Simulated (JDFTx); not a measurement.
**Energy of PbSe along an even scaling of the cell**

System: PbSe (2 atoms in the cell).
Method: Kohn-Sham DFT of a periodic cell, PBEsol, PseudoDojo-SR-PBEsol-0.4.1-standard, no spin polarisation (JDFTx 1.7.0 (patched build)).

The 7 runs differ only in the geometry, by an even scaling of the cell at fixed fractional positions. The structure derives from an entry of the Crystallography Open Database.

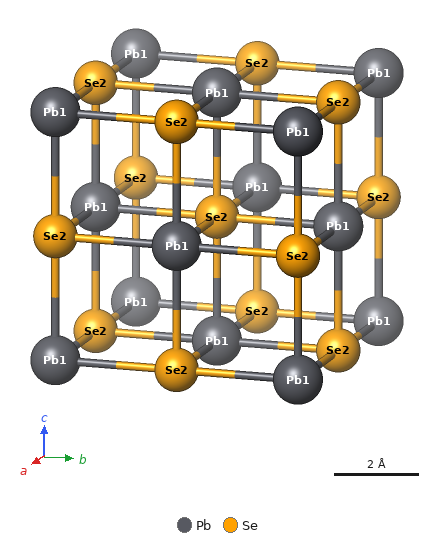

Figure 1. The structure of run 4 (ball-and-stick view of the cell 4 times as large as that of the calculation, set on its symmetry axes, seen slightly off an axis; atoms are numbered from 1 in the order of the input). An atom can appear more than once, as a periodic image.

**Input of run 4**
```
lattice \
    0.0000000000     3.0606500000     3.0606500000 \
    3.0606500000     0.0000000000     3.0606500000 \
    3.0606500000     3.0606500000     0.0000000000
latt-scale 1.889726124626 1.889726124626 1.889726124626
coords-type Lattice
ion Pb     0.0000000000     0.0000000000     0.0000000000 1
ion Se     0.5000000000     0.5000000000     0.5000000000 1

ion-species pseudo/Pb.upf
ion-species pseudo/Se.upf
elec-cutoff 43 344
elec-ex-corr gga-PBEsol
kpoint-folding 8 8 8
elec-smearing Fermi 0.0018374661
elec-n-bands 22
electronic-SCF nIterations 100 energyDiffThreshold 1e-09
electronic-minimize nIterations 30 energyDiffThreshold 1e-7
forces-output-coords Cartesian

dump-name run.$VAR
dump End Ecomponents EigStats BandEigs Kpoints Forces Stress ElecDensity Dtot KEdensity
```

Command:
```bash
jdftx -c 1 -i PbSe.in -o PbSe.out
```

Lattice vectors (Å) and fractional positions of run 4:
```
   0.000000    3.060650    3.060650
   3.060650    0.000000    3.060650
   3.060650    3.060650    0.000000
Pb  0.000000  0.000000  0.000000
Se  0.500000  0.500000  0.500000
```

Run 5 differs from it as follows:
```diff
-    0.0000000000     3.0606500000     3.0606500000 \
-    3.0606500000     0.0000000000     3.0606500000 \
-    3.0606500000     3.0606500000     0.0000000000
+    0.0000000000     3.0809197960     3.0809197960 \
+    3.0809197960     0.0000000000     3.0809197960 \
+    3.0809197960     3.0809197960     0.0000000000
```

**Results, with one run withheld**

| run | volume per atom (Å³) | free energy per atom, from the lowest run given (meV) | pressure (GPa) | gap on the mesh (eV) |
| --- | --- | --- | --- | --- |
| 1 | 26.951 | 13.10 | 3.10 | 0.01 |
| 2 | 27.524 | 4.38 | 1.78 | 0.07 |
| 3 | 28.097 | 0.16 | 0.58 | 0.14 |
| 4 | 28.671 | 0.00 | −0.49 | 0.21 |
| 5 | 29.244 | ? | ? | ? |
| 6 | 29.818 | 10.33 | −2.34 | 0.33 |
| 7 | 30.391 | 20.11 | −3.12 | 0.39 |

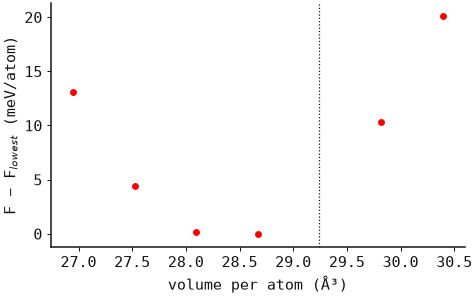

Figure 2. Free energy per atom of the runs given; the dotted line marks run 5.

What should run 5 give?

A cubic polynomial in V^(−2/3) (the Birch–Murnaghan form), fitted to the 6 runs given, misses them by under 0.01 meV per atom. With x = V^(−2/3) − 0.10710 Å⁻², it reads F = −0.31189 − 581.98 x + 9.1825e+05 x² + 6.0946e+05 x³ (meV per atom). At run 5 it gives 3.51 meV per atom, and the run itself gives 3.51. The slope of the fit gives a pressure −dF/dV of −1.46 GPa there, and the run prints −1.47 GPa. The fit has its minimum at 28.405 Å³ per atom, where V d²F/dV² gives 53.2 GPa: the bulk modulus at this level, since symmetry fixes the shape and the positions. The gap on the mesh goes, without turning, from 0.01 eV in run 1 to 0.39 eV in run 7; run 5 has 0.27 eV. These are gaps of this functional on this mesh, which can miss the band edges; they aren't the measured gap.

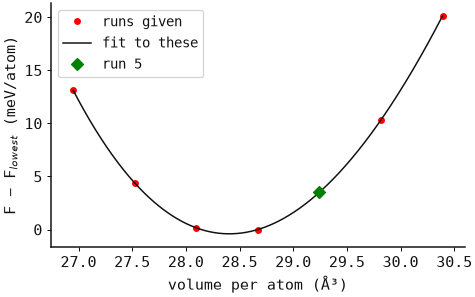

Figure 3. The fit and the withheld run.

**Some lines of the output (run 5)**
```
[...]
unit cell volume = 394.701
     Etot =     -171.8023872180121714
        F =     -171.8024004034786572
	HOMO-LUMO gap: +0.010066
	Optical gap  : +0.010066 at state 4 ( [ +0.000000 +0.000000 +0.500000 ] spin 0 )
```

Notes: Spin–orbit coupling is left out, which matters for Pb.

Time and hardware: 7 timed runs behind this (PBEsol equation of state; inputs of 2 atoms) took 47 to 81 s of wall time each (median 65 s), on one thread of AMD EPYC 9R45 (Zen 5). The hosts were shared with other jobs.
